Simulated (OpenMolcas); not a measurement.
## Run report: Co³⁺, multiconfigurational calculation

- system: Co³⁺, among 5 point charges of −1.25 e at 2.1 Å, square pyramid (C4v), axial distortion 0.95, whose field is part of the energies.
- method: state-averaged SS-CASPT2, IPEA shift 0.25, imaginary shift 0.1 hartree, closed shells 3s 3p correlated, active space 6 electrons in the shell 3d, basis ANO-RCC-VDZP, DKH2 scalar Hamiltonian, spin-orbit coupling by RASSI with atomic mean-field integrals (OpenMolcas)

### Key numbers

- outcome: converged
- energy of the lowest spin-free term: −1394.94017 hartree
- energy of the lowest spin-orbit level: −1394.94218 hartree
- CASPT2 correlation energy: −0.3088 hartree
- largest spread among components of a term: 0.0 cm⁻¹
- lowest reference weight: 0.947
- hardware: 1 thread of Intel Xeon (Granite Rapids), 96 GiB of memory available, shared host
- wall time: 5.2 s

### Notes

To bear in mind: point charges lack covalency, field too small at true ligand charges; small active space favours high spin, ground spin may be wrong.

### Input file
```
&GATEWAY
Coord
1

Co 0.0 0.0 0.0
Basis=ANO-RCC-VDZP
Group=NoSym
NoMove
AngMom=0.0 0.0 0.0
AMFI
XField
5 Angstrom 0
2.100000 0.000000 0.000000 -1.250000
0.000000 2.100000 0.000000 -1.250000
-2.100000 0.000000 0.000000 -1.250000
0.000000 -2.100000 0.000000 -1.250000
0.000000 0.000000 1.995000 -1.250000
&SEWARD
&RASSCF
FileOrb=start.orb
Symmetry=1
Spin=5
nActEl=6 0 0
Inactive=9
Ras2=5
CIRoot=5 5 1
SDav=5
CIMx=300
Iter=120 100
PrWF=0.3
OrbListing=Nothing
MaxOrb=0
>>> COPY $Project.JobIph JOB001
&RASSCF
FileOrb=start.orb
Symmetry=1
Spin=3
nActEl=6 0 0
Inactive=9
Ras2=5
CIRoot=45 45 1
SDav=45
CIMx=300
Iter=120 100
PrWF=0.3
OrbListing=Nothing
MaxOrb=0
>>> COPY $Project.JobIph JOB002
&RASSCF
FileOrb=start.orb
Symmetry=1
Spin=1
nActEl=6 0 0
Inactive=9
Ras2=5
CIRoot=50 50 1
SDav=50
CIMx=300
Iter=120 100
PrWF=0.3
OrbListing=Nothing
MaxOrb=0
>>> COPY $Project.JobIph JOB003
&RASSI
NrOfJobIphs=3 5 45 50
1 2 3 4 5
1 2 3 4 5 6 7 8 9 10 11 12 13 14 15 16 17 18 19 20 21 22 23 24 25 26 27
28 29 30 31 32 33 34 35 36 37 38 39 40 41 42 43 44 45
1 2 3 4 5 6 7 8 9 10 11 12 13 14 15 16 17 18 19 20 21 22 23 24 25 26 27
28 29 30 31 32 33 34 35 36 37 38 39 40 41 42 43 44 45 46 47 48 49 50
IphNames
JOB001
JOB002
JOB003
EJob
SpinOrbit
DIPRint=1.0
SOCoupling=1000.0
Subsets=2
Property=9
'ANGMOM' 1 'ANGMOM' 2 'ANGMOM' 3 'MLTPL  1' 1 'MLTPL  1' 2 'MLTPL  1' 3
'AMFI' 1 'AMFI' 2 'AMFI' 3
SOProperty=3
'ANGMOM' 1 'ANGMOM' 2 'ANGMOM' 3
>>> COPY JOB001 $Project.JobIph
&CASPT2
Multistate=5 1 2 3 4 5
NoMult
Frozen=5
IPEA=0.25
Imaginary=0.1
MaxIter=60
WThr=0.0 0.3 0.05
PrWF=0.5
NoMix
>>> COPY JOB002 $Project.JobIph
&CASPT2
Multistate=45 1 2 3 4 5 6 7 8 9 10 11 12 13 14 15 16 17 18 19 20 21 22
23 24 25 26 27 28 29 30 31 32 33 34 35 36 37 38 39 40 41 42 43 44 45
NoMult
Frozen=5
IPEA=0.25
Imaginary=0.1
MaxIter=60
WThr=0.0 0.3 0.05
PrWF=0.5
NoMix
>>> COPY JOB003 $Project.JobIph
&CASPT2
Multistate=50 1 2 3 4 5 6 7 8 9 10 11 12 13 14 15 16 17 18 19 20 21 22
23 24 25 26 27 28 29 30 31 32 33 34 35 36 37 38 39 40 41 42 43 44 45 46
47 48 49 50
NoMult
Frozen=5
IPEA=0.25
Imaginary=0.1
MaxIter=60
WThr=0.0 0.3 0.05
PrWF=0.5
NoMix
```

The file start.orb holds starting orbitals from an earlier step. A driver script formed the levels outside the program, from RASSI's spin-orbit matrix and the CASPT2 energies (for multi-state variants, the effective Hamiltonian), averaged over the components of each term or state. The log and the time are those of the CASPT2 step.

Launched with:
```bash
OMP_NUM_THREADS=1 MOLCAS_MEM=1689 MOLCAS_PROJECT=a pymolcas a.inp > a.log  # once for each step of the input, in one work folder
```

### Log (extracts)
```
--- CASPT2 ---
Orbital specifications:
      -----------------------

      Symmetry species                           1
                                                 a
      Frozen orbitals                            5
      Inactive orbitals                          4
      Active orbitals                            5
      Secondary orbitals                        20
      Deleted orbitals                           0
      Number of basis functions                 34
Type of calculation                        SS-CASPT2
      Fock operator                              state-specific
      IPEA shift                                 0.25
      Real shift                                 0.00
      Imaginary shift                            0.10
      The input orbitals will be transformed to quasi-canonical
Reference energy:       -1394.6314005450
      E2 (Non-variational):      -0.3086907906
      Shift correction:          -0.0000821735
      E2 (Variational):          -0.3087729641
      Total energy:           -1394.9401735091
      Residual norm:              0.0000004877
      Reference weight:           0.95695
      Contributions to the CASPT2 correlation energy
      Active & Virtual Only:         -0.0934498304
      One Inactive Excited:          -0.1494146157
      Two Inactive Excited:          -0.0658263445
Reference energy:       -1394.6314005450
      E2 (Non-variational):      -0.3086907906
      Shift correction:          -0.0000821735
      E2 (Variational):          -0.3087729641
      Total energy:           -1394.9401735091
      Residual norm:              0.0000004877
      Reference weight:           0.95695
      Contributions to the CASPT2 correlation energy
      Active & Virtual Only:         -0.0934498304
      One Inactive Excited:          -0.1494146157
      Two Inactive Excited:          -0.0658263445
::    CASPT2 Root  1     Total energy:  -1394.94017351
::    CASPT2 Root  2     Total energy:  -1394.94017351
::    CASPT2 Root  3     Total energy:  -1394.93792354
::    CASPT2 Root  4     Total energy:  -1394.93068622
::    CASPT2 Root  5     Total energy:  -1394.92081828
--- CASPT2 ---
Orbital specifications:
      -----------------------

      Symmetry species                           1
                                                 a
      Frozen orbitals                            5
      Inactive orbitals                          4
      Active orbitals                            5
      Secondary orbitals                        20
      Deleted orbitals                           0
      Number of basis functions                 34
Type of calculation                        SS-CASPT2
      Fock operator                              state-specific
      IPEA shift                                 0.25
      Real shift                                 0.00
      Imaginary shift                            0.10
      The input orbitals will be transformed to quasi-canonical
Reference energy:       -1394.5156809209
      E2 (Non-variational):      -0.3138876879
      Shift correction:          -0.0000840277
      E2 (Variational):          -0.3139717156
      Total energy:           -1394.8296526365
      Residual norm:              0.0000001058
      Reference weight:           0.95610
      Contributions to the CASPT2 correlation energy
      Active & Virtual Only:         -0.0932355091
      One Inactive Excited:          -0.1595227331
      Two Inactive Excited:          -0.0611294456
Reference energy:       -1394.5156809209
      E2 (Non-variational):      -0.3138876898
      Shift correction:          -0.0000840278
      E2 (Variational):          -0.3139717176
      Total energy:           -1394.8296526385
      Residual norm:              0.0000001058
      Reference weight:           0.95610
      Contributions to the CASPT2 correlation energy
      Active & Virtual Only:         -0.0932355113
      One Inactive Excited:          -0.1595227331
      Two Inactive Excited:          -0.0611294454
::    CASPT2 Root  1     Total energy:  -1394.82965264
::    CASPT2 Root  2     Total energy:  -1394.82965264
::    CASPT2 Root  3     Total energy:  -1394.82696848
::    CASPT2 Root  4     Total energy:  -1394.82619390
::    CASPT2 Root  5     Total energy:  -1394.82568601
::    CASPT2 Root  6     Total energy:  -1394.82568601
::    CASPT2 Root  7     Total energy:  -1394.82647611
::    CASPT2 Root  8     Total energy:  -1394.82280313
::    CASPT2 Root  9     Total energy:  -1394.82417845
::    CASPT2 Root 10     Total energy:  -1394.82417845
::    CASPT2 Root 11     Total energy:  -1394.82192463
::    CASPT2 Root 12     Total energy:  -1394.82759446
::    CASPT2 Root 13     Total energy:  -1394.82759446
::    CASPT2 Root 14     Total energy:  -1394.82744453
::    CASPT2 Root 15     Total energy:  -1394.81790665
::    CASPT2 Root 16     Total energy:  -1394.81499627
::    CASPT2 Root 17     Total energy:  -1394.81499627
::    CASPT2 Root 18     Total energy:  -1394.81507430
::    CASPT2 Root 19     Total energy:  -1394.81231633
::    CASPT2 Root 20     Total energy:  -1394.81544937
::    CASPT2 Root 21     Total energy:  -1394.81544937
::    CASPT2 Root 22     Total energy:  -1394.80112983
::    CASPT2 Root 23     Total energy:  -1394.80018848
::    CASPT2 Root 24     Total energy:  -1394.80018848
::    CASPT2 Root 25     Total energy:  -1394.79776476
::    CASPT2 Root 26     Total energy:  -1394.79470579
::    CASPT2 Root 27     Total energy:  -1394.79356825
::    CASPT2 Root 28     Total energy:  -1394.79356825
::    CASPT2 Root 29     Total energy:  -1394.79331590
::    CASPT2 Root 30     Total energy:  -1394.79348637
--- CASPT2 ---
Orbital specifications:
      -----------------------

      Symmetry species                           1
                                                 a
      Frozen orbitals                            5
      Inactive orbitals                          4
      Active orbitals                            5
      Secondary orbitals                        20
      Deleted orbitals                           0
      Number of basis functions                 34
Type of calculation                        SS-CASPT2
      Fock operator                              state-specific
      IPEA shift                                 0.25
      Real shift                                 0.00
      Imaginary shift                            0.10
      The input orbitals will be transformed to quasi-canonical
Reference energy:       -1394.4596487375
      E2 (Non-variational):      -0.3097752592
      Shift correction:          -0.0000740753
      E2 (Variational):          -0.3098493345
      Total energy:           -1394.7694980720
      Residual norm:              0.0000001996
      Reference weight:           0.95818
      Contributions to the CASPT2 correlation energy
      Active & Virtual Only:         -0.0910305954
      One Inactive Excited:          -0.1582194904
      Two Inactive Excited:          -0.0605251734
Reference energy:       -1394.4585929571
      E2 (Non-variational):      -0.3146915554
      Shift correction:          -0.0000841804
      E2 (Variational):          -0.3147757358
      Total energy:           -1394.7733686929
      Residual norm:              0.0000006458
      Reference weight:           0.95612
      Contributions to the CASPT2 correlation energy
      Active & Virtual Only:         -0.0929163890
      One Inactive Excited:          -0.1629093733
      Two Inactive Excited:          -0.0588657931
::    CASPT2 Root  1     Total energy:  -1394.76949807
::    CASPT2 Root  2     Total energy:  -1394.77336869
::    CASPT2 Root  3     Total energy:  -1394.77336869
::    CASPT2 Root  4     Total energy:  -1394.76852698
::    CASPT2 Root  5     Total energy:  -1394.77101544
::    CASPT2 Root  6     Total energy:  -1394.77081047
::    CASPT2 Root  7     Total energy:  -1394.76975538
::    CASPT2 Root  8     Total energy:  -1394.76975538
::    CASPT2 Root  9     Total energy:  -1394.76712270
::    CASPT2 Root 10     Total energy:  -1394.76812989
::    CASPT2 Root 11     Total energy:  -1394.76390678
::    CASPT2 Root 12     Total energy:  -1394.76390678
::    CASPT2 Root 13     Total energy:  -1394.76646467
::    CASPT2 Root 14     Total energy:  -1394.75687199
::    CASPT2 Root 15     Total energy:  -1394.75735064
::    CASPT2 Root 16     Total energy:  -1394.75735064
::    CASPT2 Root 17     Total energy:  -1394.75929338
::    CASPT2 Root 18     Total energy:  -1394.76309720
::    CASPT2 Root 19     Total energy:  -1394.76205128
::    CASPT2 Root 20     Total energy:  -1394.75753871
::    CASPT2 Root 21     Total energy:  -1394.75598058
::    CASPT2 Root 22     Total energy:  -1394.75598058
::    CASPT2 Root 23     Total energy:  -1394.74473972
::    CASPT2 Root 24     Total energy:  -1394.74620704
::    CASPT2 Root 25     Total energy:  -1394.73602933
::    CASPT2 Root 26     Total energy:  -1394.73749570
::    CASPT2 Root 27     Total energy:  -1394.73749570
::    CASPT2 Root 28     Total energy:  -1394.72573488
::    CASPT2 Root 29     Total energy:  -1394.70416896
::    CASPT2 Root 30     Total energy:  -1394.70416896
```

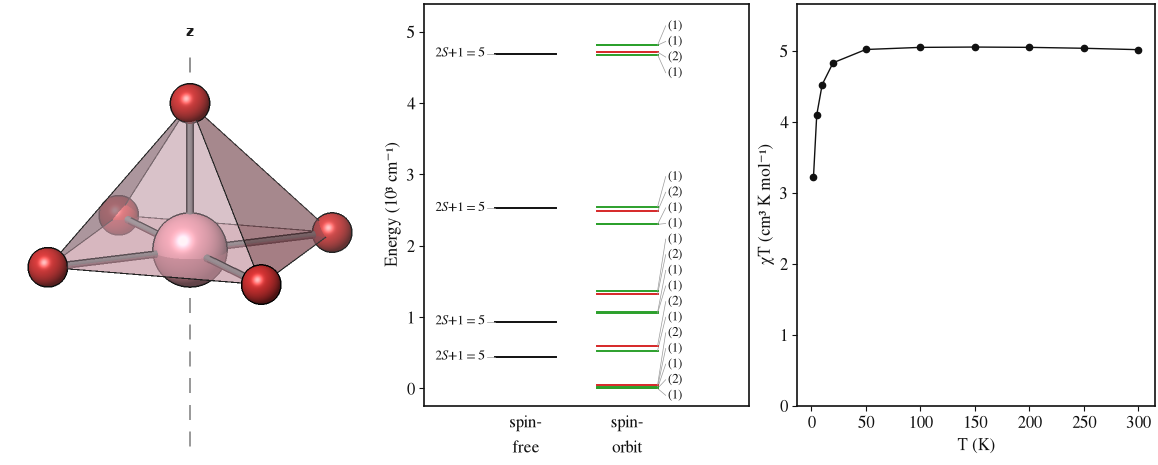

Figure 1. Co³⁺ (3d⁶) among 5 point charges of −1.25 e at 2.1 Å, arranged as: square pyramid (C4v), axial distortion 0.95, with its levels and susceptibility. Labels give the representation in O, Td, D4 or D3 as the site allows (double group for half-integer spin) where it could be assigned and, in brackets, the degeneracy; spin-free states, where drawn, share the zero of the spin-orbit levels. Powder susceptibility by Van Vleck's formula. The ground level is non-degenerate, 100 % from states of spin multiplicity 5. The next level lies at 1.8 cm⁻¹. χT is 3.22 cm³ K mol⁻¹ at 2 K and 5.02 at 300 K, an effective moment of 6.34 μB.
